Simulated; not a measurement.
# V_Al (−1) in a 64-atom cell of AlH3 (Fd-3m), part 2 of 2

Wanted: the geometry of V_Al at charge −1 in AlH3 (Fd-3m), and the states that it brings. We take a cell of 64 host atoms with 1 Al taken out.

Plane-wave PAW DFT, PBEsol; relaxation and single points of a defect supercell at fixed charge in a uniform background.

So far: The structure; Geometry, PBEsol.

## Step 2: Geometry, PBEsol (continued)

Level of this step: plane-wave PAW DFT, PBEsol; relaxation of all atoms of a defect supercell at fixed charge in a uniform background.

The steps of the relaxation:

| step | energy less that of the first step (eV) | largest force component (eV/Å) |
| --- | --- | --- |
| 1 | 0.0000 | 1.0257 |
| 2 | -0.8664 | 0.3101 |
| 3 | -0.9427 | 0.1441 |
| 4 | -0.9591 | 0.0538 |
| 5 | -0.9852 | 0.1614 |
| 6 | -1.0859 | 0.3200 |
| 7 | -1.3024 | 0.5565 |
| 8 | -1.6349 | 0.6469 |
| 9 | -1.7516 | 1.5257 |
| 10 | -1.9050 | 0.3695 |
| 11 | -1.9354 | 0.1409 |
| 12 | -1.9416 | 0.1084 |
| 13 | -1.9493 | 0.0233 |
| 14 | -1.9506 | 0.0893 |
| 15 | -1.9533 | 0.0296 |
| 16 | -1.9495 | 0.1257 |
| 17 | -1.9551 | 0.0161 |
| 18 | -1.9571 | 0.0167 |
| 19 | -1.9571 | 0.0408 |
| 20 | -1.9583 | 0.0142 |
| 21 | -1.9584 | 0.0141 |

Relaxation steps 16, 19 were tried and not accepted.

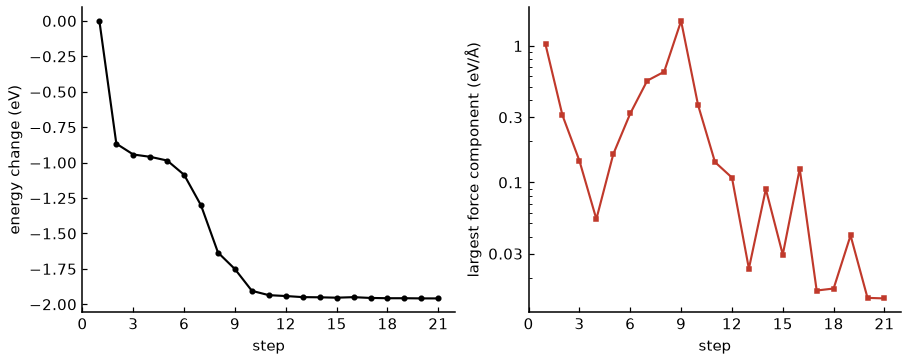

Energy and largest force along the relaxation.

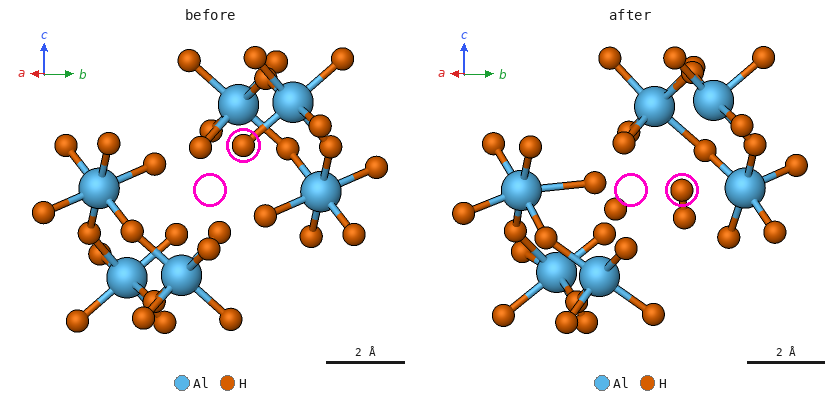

Before and after: the atoms that start within 5 Å of the centre. H39, which moves most, is ringed if it is among them. A ring with no atom in it marks the empty centre.

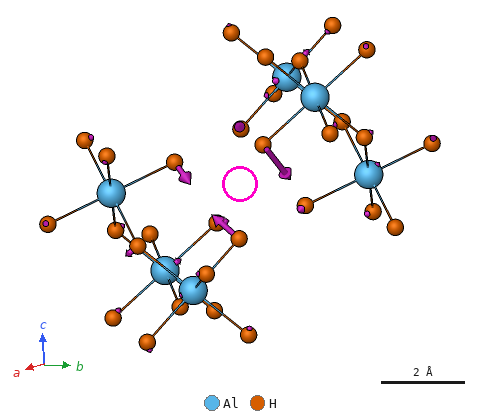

Displacements in the relaxation from the typed sites near the centre, scaled, the mean shift taken out; the longest in the cell stands for 1.60 Å. A ring marks the centre wherever it is empty.

The atoms that moved most (Å, from the sites as typed, ahead of the random displacement, the mean shift of all atoms taken out):

| atom | dx | dy | dz | length |
| --- | --- | --- | --- | --- |
| H39 | -1.138 | 0.089 | -1.118 | 1.598 |
| H50 | 0.265 | -0.604 | 0.609 | 0.898 |
| H42 | 0.234 | 0.586 | -0.476 | 0.791 |
| H26 | 0.309 | 0.161 | 0.128 | 0.371 |
| H58 | 0.130 | -0.181 | -0.171 | 0.281 |
| H19 | 0.251 | 0.029 | -0.051 | 0.258 |
| Al14 | -0.144 | 0.159 | 0.137 | 0.255 |
| H23 | -0.113 | 0.113 | 0.185 | 0.245 |

The largest force component ends at 0.0141 eV/Å, within the tolerance of 0.02 eV/Å. The energy fell by 1.96 eV, counted from the randomly displaced start.

The atoms nearest to the centre after the run:

| atom | distance (Å) |
| --- | --- |
| H39 | 1.319 |
| H42 | 1.468 |
| H50 | 1.485 |
| H26 | 1.571 |
| H19 | 1.619 |
| H62 | 1.678 |
| Al14 | 2.985 |
| Al8 | 3.023 |

Among the atoms that came to bonding distance: H19–H39 0.81 Å (from 2.51); H50–H42 0.90 Å (from 2.51).

## Step 3: Levels and charges at this geometry

Defect states can disperse in a cell of this size, so the energy is taken again at a 2×2×2 shifted mesh, on the relaxed structure. This run also reports how far each state near the gap is spread, and the spin density at the nuclei.

The sampling is now a 2×2×2 shifted mesh.

qm1_M2.point/input.yaml

```yaml
crystal:
  checkpoint: "../qm1_M2.relax.run"
  host: checkpoint
total_charge: -1
basis:
  ecutwfc: 420
  xc_grid: 2
hamiltonian:
  xc: pbesol
kpoints:
  mp_grid: { grid: [2, 2, 2], shift: [0.5, 0.5, 0.5] }
magnetization:
  spin_polarized: true
  initial_magnetization: 2
  spin_locking: { lock_magnetization: hard }
scf:
  occupations: { method: fermi_dirac, width: 0.01 }
  max_iter: 60
output:
  forces: true
  eigenvalues: true
  charged_corrections:
    epsilon: 3.61
    static_epsilon: 7.73
    defect_position: [0.625, 0.375, 0.375]
  eigenstates: { localisation: true }
  populations: true
  efg: {}
  band_densities: [{ bands: [v1, v1] }, { bands: [c1, c1] }]
  write_density: true
  write_potential: true
  volumetric_format: npy
  elf: true
checkpoint:
  read: "../qm1_M2.relax.run"
  write: "../qm1_M2.point.run"
  compress: false
  write_wavefunctions: false
  write_every: 100000
```

The run is started by

```
> dft run input.yaml --threads 4 --pin off --max-ram 7536MiB --backend cpu --events-out ev --progress --plain --runs-dir out
```

Numbers of over 12 decimals in the logs are rounded to 6 here.

The program printed:

```text
[...]
crystal.checkpoint: the structure is that of <dir>, a `relax` run, at its step 21: its result, under pbesol at a charge of -1 e; 63 atoms read, 0 with a starting moment; crystal.structure_sha256 for this input is
[...]
Crystal: 63 atoms, lattice volume = 734.122 Å³
Basis set: ecut = 420 eV, 14363 PW (Γ), exchange–correlation on 128×128×128 points (8 copies of the dense FFT grid, shifted against one another)
Bands: 111, of which v1, the nominal top of the filled ones, is band 47 counted from 1 (46 counted from 0)
Symmetry: 1 space group operations
[...]
k-points: 4 of 8 (time reversal used)
[...]
Stability of the state it starts from, as read at its close in the collinear treatment: not read negative (Ritz values of 1 − χ₀K, real part plus size of imaginary part, from 1.0 to 1.3, by its mixing steps under no symmetry); [...]
Starting moments: Σ|m| = 2 μB on 63 of 63 sites; this step starts from the density that it was given
[...]
iter 1 solved again at ethr=1.69e-5 eV; its pass at ethr=3.10e-3 eV (dr2=1.58e-2 eV) is discarded
[...]
SCF iter   7: F=-8612.878070 eV  HF=-8612.878070 eV  |F-HF|=3.38e-9  |Δ(HF+E_count)|=   4.69e-8  Δρ=1.87e-7 (↑1.85e-7 ↓1.87e-7)  dr2=2.35e-9  dr2_m=4.83e-11  M=2.000 μB ∫|m|=2.057 μB  ethr=3.96e-11  ⟨swp⟩=8.0  Hψ=3690  notcnv=0
SCF 1 converged in 7 iterations: F = -8612.878070 eV  dr2 = 2.35e-9
[...]
WARN: The input density's exchange-correlation potential varies sharply where the density is thin. Do not read a vacuum level from v_tot or v_xc, or from such a field of the output density. [...]
SCF converged after 7 iterations
[...]
Magnetization: 2.0000 μB (48.0000 up, 46.0000 down)
Absolute magnetization: 2.0594 μB (∫|ρ↑−ρ↓|, with the PAW one-centre terms)
[...]
Per-site moments (μB) at R_I (Å): [(0.00122012, 0.699758), (0.0012894, 0.701797), (0.00199064, 0.703672), [... 60 left out ...]
Free energy (F): -8612.878070 eV
[...]
Internal energy: -8612.878070 eV  (E = F + TS)
E sigma→0 (E₀):  -8612.878070 eV
Fermi energy:    1.943668 (↑ 2.444862, ↓ 0.712541) eV
[...]
--- Forces (eV/Å), atoms counted from 1 ---
  atom   1  Al     0.02079911     0.00192489    -0.00986039
  atom   2  Al     0.03599587    -0.01938860     0.00962574
  [... 5 atoms left out ...]
  atom   8  Al     0.04902674     0.04343988     0.01085560
  [... 5 atoms left out ...]
  atom  14  Al    -0.03035147    -0.00378208    -0.01425068
  [... 4 atoms left out ...]
  atom  19  H     -0.01255148     0.00942881    -0.02695907
  [... 6 atoms left out ...]
  atom  26  H     -0.01551797    -0.04494964     0.00392248
  [... 6 atoms left out ...]
  atom  33  H     -0.00494525    -0.00722828    -0.01539454
  [... 5 atoms left out ...]
  atom  39  H      0.01545946     0.02297186     0.05291004
  [... 2 atoms left out ...]
  atom  42  H     -0.00908265    -0.00873561    -0.00086700
  [... 7 atoms left out ...]
  atom  50  H      0.01054246    -0.01029104    -0.01806158
  [... 3 atoms left out ...]
  atom  54  H      0.00067733     0.01053590     0.00828248
  [... 7 atoms left out ...]
  atom  62  H      0.03004373    -0.03646676    -0.03211795
  [... 1 atom left out ...]
  max |Σ_I F_I| component: 1.63e-5 eV/Å
--- PAW observables at the nuclei: V_zz in 10²¹ V/m², potentials from the cell's mean, atoms counted from 1 ---
  [... 14 lines on atoms farther from the defect left out ...]
  atom   8  Al V_zz =    -3.352124   η = 0.0877   by run symmetry: allowed
            electrostatic potential = -1221.782316 V   contact ρ = 10041.094382 e/Å³   contact ρ_s (e/Å³): all electrons +0.603205, valence +0.605803
  [... 10 lines on atoms farther from the defect left out ...]
  atom  14  Al V_zz =    -3.540051   η = 0.2696   by run symmetry: allowed
[...]
atom  19  H  V_zz =    +2.210746   η = 0.1918   by run symmetry: allowed
[...]
atom  26  H  V_zz =    +0.889245   η = 0.0595   by run symmetry: allowed
[...]
atom  33  H  V_zz =    +1.206717   η = 0.1958   by run symmetry: allowed
[...]
atom  39  H  V_zz =    +2.069892   η = 0.1541   by run symmetry: allowed
[...]
atom  42  H  V_zz =    +1.243649   η = 0.2921   by run symmetry: allowed
[...]
atom  50  H  V_zz =    +1.249530   η = 0.2168   by run symmetry: allowed
[...]
atom  54  H  V_zz =    +1.157224   η = 0.2133   by run symmetry: allowed
[...]
atom  62  H  V_zz =    +0.912064   η = 0.0331   by run symmetry: allowed
[...]
--- Charged-cell corrections in eV (Makov–Payne, q = -1.000 e, ε = 3.610 of the electrons, 7.730 with the ions) ---
[...]
E_corr1          = +0.627283  (monopole, q²α_M/2εL)
  F Makov-Payne    = n/a  (the rows are of the electrons' constant alone; dft place-levels tells what screens the charge)
[...]
--- Band table (eV; the first three rows and the last of 8) ---
[...]
[... further k-points left out ...]
--- Löwdin populations: 63 sites ---
  site symbol       q [e]    m [muB]
     0     Al      2.3440     0.0131
     1     Al      2.3302     0.0135
  [... 5 atoms left out ...]
     7     Al      2.4572     0.0304
  [... 5 atoms left out ...]
    13     Al      2.4466     0.0180
  [... 4 atoms left out ...]
    18      H      0.9588     0.0417
  [... 6 atoms left out ...]
    25      H      1.2060     0.0088
  [... 6 atoms left out ...]
    32      H      1.2064     0.0040
  [... 5 atoms left out ...]
    38      H      0.9329     0.0363
  [... 2 atoms left out ...]
    41      H      1.0051     0.1235
  [... 7 atoms left out ...]
    49      H      1.0110     0.1208
  [... 3 atoms left out ...]
    53      H      1.1999     0.0201
  [... 7 atoms left out ...]
    61      H      1.2242     0.0018
  [... 1 atom left out ...]
  spilling = 0.013905 (of n_electrons = 94.000000)
--- Band densities, each state counted as filled ---
  window                                       electrons  max residual (eV)  cut levels
  bands: [v1, v1]                    1.000000 + 1.000000             1.8e-4           0
  bands: [c1, c1]                    1.000000 + 1.000000             2.5e-4           0
```

Run time: 47 s. Hardware: 4 threads of Arm Neoverse V1, shared host; peak memory 2 GiB.

The column dr2 measures how far the density is from self-consistency, as an energy; F and HF (Harris–Foulkes) agree once it is small.

Under PBEsol at a 2×2×2 shifted mesh the largest force component on this structure is 0.09 eV/Å.

States next to the filling edge at the first k-point, on the run's own zero (eigenstates.tsv). The participation number counts the atoms that a state is spread over, of 63; bands count from 0.

| spin | band | energy (eV) | occupation | participation | largest share on | share |
| --- | --- | --- | --- | --- | --- | --- |
| down | 40 | -1.513 | 1.00 | 30.5 | H26 | 0.10 |
| down | 41 | -1.431 | 1.00 | 38.0 | H21 | 0.05 |
| down | 42 | -1.213 | 1.00 | 32.4 | H26 | 0.09 |
| down | 43 | -1.083 | 1.00 | 32.3 | H60 | 0.07 |
| down | 44 | -0.848 | 1.00 | 22.4 | H62 | 0.12 |
| down | 45 | -0.495 | 1.00 | 13.4 | H62 | 0.18 |
| down | 46 | 2.045 | 0.00 | 13.5 | H50 | 0.16 |
| down | 47 | 2.404 | 0.00 | 27.4 | Al15 | 0.12 |
| down | 48 | 3.062 | 0.00 | 44.5 | Al3 | 0.05 |
| down | 49 | 3.131 | 0.00 | 42.4 | Al12 | 0.05 |
| down | 50 | 3.328 | 0.00 | 38.8 | Al1 | 0.06 |
| up | 42 | -1.262 | 1.00 | 32.0 | H26 | 0.09 |
| up | 43 | -1.117 | 1.00 | 31.8 | H60 | 0.07 |
| up | 44 | -0.897 | 1.00 | 22.9 | H62 | 0.12 |
| up | 45 | -0.559 | 1.00 | 14.3 | H62 | 0.18 |
| up | 46 | 1.251 | 1.00 | 10.6 | H50 | 0.19 |
| up | 47 | 1.769 | 1.00 | 16.1 | Al15 | 0.19 |
| up | 48 | 2.984 | 0.00 | 46.5 | Al13 | 0.05 |
| up | 49 | 3.067 | 0.00 | 45.3 | Al12 | 0.05 |
| up | 50 | 3.280 | 0.00 | 40.7 | Al1 | 0.06 |
| up | 51 | 3.330 | 0.00 | 48.5 | Al9 | 0.04 |
| up | 52 | 3.467 | 0.00 | 54.6 | H41 | 0.03 |

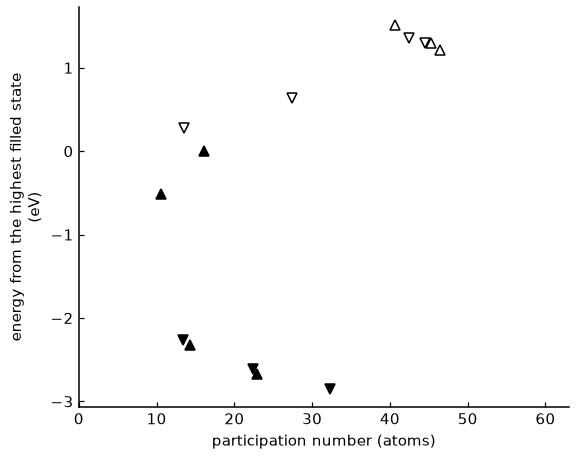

States next to the filling edge at the first k-point: energy against spread. Filled marks are occupied, open marks empty; triangles up and down are the spins.

Under PBEsol at the first k-point of a 2×2×2 shifted mesh, the highest filled state is spin up, spread over 16 of 63 atoms, and the lowest empty one, 0.28 eV above it, is spin down, spread over 13 of 63 atoms.

Löwdin populations of the atoms near the centre, and their excess over far atoms of the same element, which can also hold differences between inequivalent host sites (the log counts sites from 0):

| atom | distance from the centre (Å) | electrons | excess |
| --- | --- | --- | --- |
| H39 | 1.32 | 0.933 | -0.274 |
| H42 | 1.47 | 1.005 | -0.201 |
| H50 | 1.49 | 1.011 | -0.196 |
| H26 | 1.57 | 1.206 | -0.001 |
| H19 | 1.62 | 0.959 | -0.248 |
| H62 | 1.68 | 1.224 | 0.018 |
| Al14 | 2.98 | 2.447 | 0.100 |
| Al8 | 3.02 | 2.457 | 0.110 |

The largest moments in the atoms' spheres: Al15 0.04, Al10 0.03, Al6 0.02, H42 0.02, H50 0.02, H46 0.02 μB.

Isotropic hyperfine couplings from the contact spin densities (Fermi contact term with core polarisation, no dipolar part), the largest:

| atom | isotope | distance from the centre (Å) | contact spin density (e/Å³) | A (MHz) |
| --- | --- | --- | --- | --- |
| Al15 | 27Al | 3.23 | 4.90 | 423.2 |
| Al10 | 27Al | 3.26 | 2.62 | 226.6 |
| Al6 | 27Al | 3.19 | 2.36 | 203.7 |
| H42 | 1H | 1.47 | 0.234 | 77.4 |
| Al11 | 27Al | 5.47 | 0.895 | 77.3 |
| Al5 | 27Al | 3.29 | 0.830 | 71.6 |
| H50 | 1H | 1.49 | 0.203 | 67.3 |
| Al7 | 27Al | 5.52 | 0.753 | 65.1 |
| Al8 | 27Al | 3.02 | 0.603 | 52.1 |
| Al13 | 27Al | 5.46 | 0.533 | 46.0 |

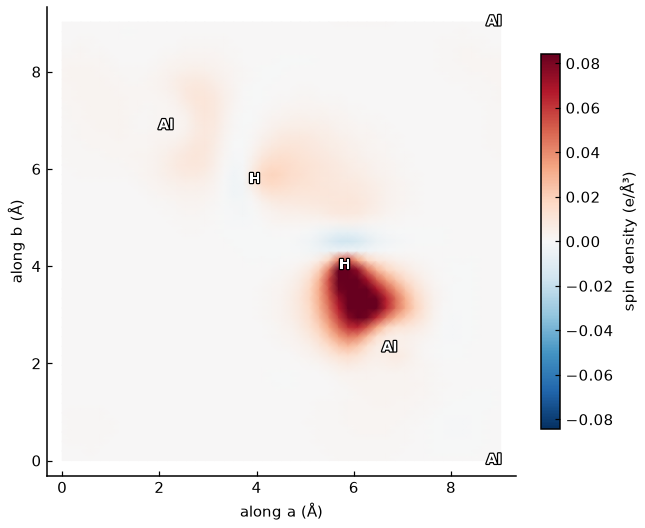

Spin density in the ab plane at fractional z = 0.375, through the centre, with atoms of Al and H within 0.45 Å of it.

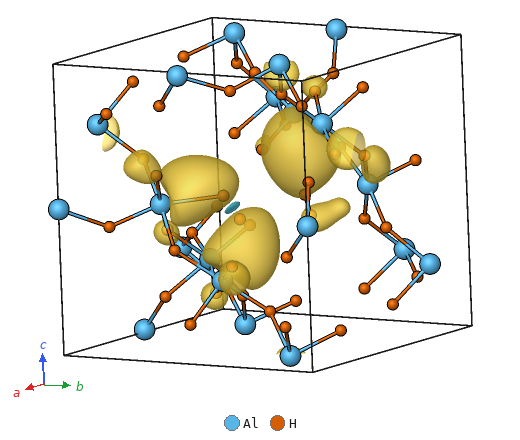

Surfaces of spin density = ±0.017 e/Å³, which hold about 50 % of the integral of its size. The two colours are the two signs.

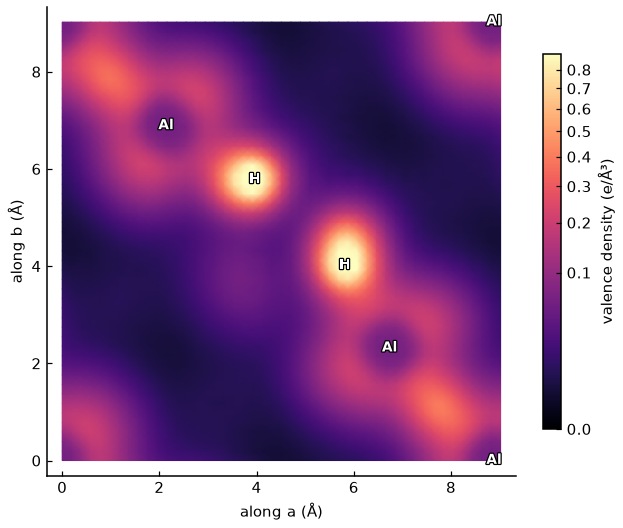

Valence density in the ab plane at fractional z = 0.375, through the centre, with atoms of Al and H within 0.45 Å of it. It is the smooth field of the valence electrons, not physical close to the nuclei. The colour scale is stretched toward low values.

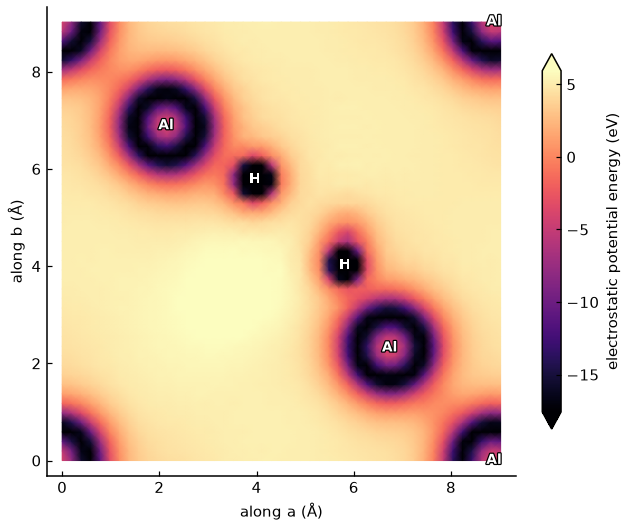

Electrostatic potential energy in the ab plane at fractional z = 0.375, through the centre, with atoms of Al and H within 0.45 Å of it. With pseudopotentials it is smooth inside the atoms' cores, unlike the true potential.

## Step 4: Results

```yaml
charge: −1
total_moment: 2.00 μB, locked in the input
energy_over_the_lowest_state_of_this_charge_uncorrected: 2.17 eV
energy_gained_in_the_first_finished_relaxation_of_this_state_as_set_up: 1.96 eV, from the randomly displaced start
largest_displacement_from_the_ideal_sites: 1.60 Å
atoms_nearest_to_the_centre: H 1.32, H 1.47, H 1.49, H 1.57, H 1.62, H 1.68 Å
highest_filled_state_at_the_first_k_point: spin up, spread over 16 of 63 atoms
lowest_empty_state_at_the_first_k_point: 0.28 eV above it, spin down, spread over 13 of 63 atoms
largest_contact_hyperfine_coupling: 423 MHz (27Al, Al15)
```

In words: At charge −1 the cell relaxes by 1.96 eV from its start (a figure that depends in part on that start) in its first finished relaxation; after the last one (PBEsol) atoms stand up to 1.60 Å from the ideal sites; at the first k-point the highest filled state is spread over 16 of 63 atoms and the lowest empty one lies 0.28 eV above it. Another run of this charge, with another spin or start, lies 2.17 eV lower under PBEsol at a 2×2×2 shifted mesh, so this is not the ground state. The energy fell by 1.958 eV from the randomly displaced start; against the sites as typed, H39 ends farthest off, by 1.60 Å, once the mean shift is taken out. What this leaves open: PBEsol makes the gap too small and tends to spread out bound carriers.

[Logs are printed without paths, hosts, clocks, repeated set-up lines and the standing remarks that a program may print on its own settings, such as how far it seeks lower states.]

[Hosts, paths, dates, database ids (printed as entryN), source tags and the programs' standing remarks are cut or masked in the printed files.]

[A defect's name tells the site on which it was built; relaxed atoms can leave that site.]

[For some hosts the program warned that the k-mesh of the response run may be too coarse for force constants and the static dielectric constant; such warnings are not shown here.]
